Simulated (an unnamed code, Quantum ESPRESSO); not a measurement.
## LiH (Fm-3m): Raman and infrared activity: A second program

unnamed code; DFT LDA, scalar-relativistic, plane waves, PseudoDojo norm-conserving pseudopotentials.

A second program on the same cell, potentials, cutoff and meshes tests the implementation of the phonon response, not its convergence. Its field response is summed in its own way. Its k mesh is centred on Γ.

The database entry behind the starting cell differs from later determinations by our own check (the deuteride, about 0.2 % short), so it need not match the best structure at ambient conditions.

input.yaml reads:

```yaml
crystal:
  lattice:
    - [-1.9546478665, 0.0, 1.9546478665]
    - [0.0, 1.9546478665, 1.9546478665]
    - [-1.9546478665, 1.9546478665, 0.0]
  atoms:
    - { symbol: Li, position: [0.0, 0.0, 0.0] }
    - { symbol: H, position: [0.5, 0.5, 0.5] }
kpoints:
  mp_grid: { grid: [12, 12, 12] }
hamiltonian:
  xc: lda
  pseudopotentials: { kind: nc, accuracy: standard }
scf:
  occupations: { method: fixed }
output:
  eigenvalues: true
basis:
  ecutwfc: 1006.821
phonons:
  method: dfpt
  dielectric: true
  rigid_motions: translations
  raman: true
```

Launch:

```
dft run input.yaml --threads 4 --pin off --max-ram 8192MiB --backend cpu --events-out ev --progress --plain --runs-dir out
```

Before running it: what should come out for the lowest optical zone centre mode and infrared spectrum?

2 atoms give 3 optical modes at Γ; symmetry groups them and decides which can show, and 1 distinct line is stronger than 1 % of the strongest. The crystal has an inversion centre, so only odd (u) modes absorb infrared light.

Numbers from this step:

```yaml
sum_rule_residual_before_enforcement: 9.29e-5 eV/Å²
miss_of_the_charge_sum_rule: 7.12e-5 e
estimated_error_of_the_dielectric_tensor: 0.01973
estimated_error_of_the_born_charges: 0.01005 e
highest_optical_zone_centre_mode_no_lo_to_term: 647.4 cm⁻¹
lowest_optical_zone_centre_mode: 647.4 cm⁻¹
mean_high_frequency_dielectric_constant: 4.983
largest_born_charge_in_size_third_of_the_trace: 1.026 e
mean_static_dielectric_constant: 14.38
highest_mode_moved_by_the_lo_to_term: 1100 cm⁻¹
```

Transverse modes. Lines of the infrared spectrum (strongest = 100):

```
position (cm⁻¹)  label  IR intensity ((D/Å)²/amu), degenerate modes summed, relative
            647    T1u                                                           100
```

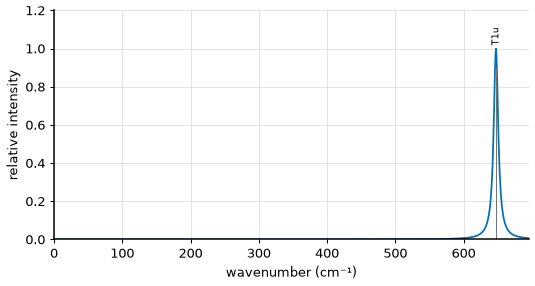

The infrared spectrum, broadened with Lorentzians of width 8 cm⁻¹; bars mark the lines.

The log warns that the force constants on this k mesh are to be taken as unconverged.

Run time: 20 s on 4 threads of Arm Neoverse V1, shared host (unnamed code, DFPT phonons and Raman tensors, LDA, LiH, 2 atoms, k-mesh 12×12×12, cutoff 1006.8 eV).

[Host names and launcher messages were left out of these logs when they were recorded.]

[Logs are printed without paths, hosts, clocks, repeated set-up lines and the standing remarks that a program may print on its own settings, such as how far it seeks lower states.]

[Hosts, paths, dates, database ids (printed as entryN), source tags and the programs' standing remarks are cut or masked in the printed files.]

[This study's Quantum ESPRESSO runs used a patched development version (8.0dev).]
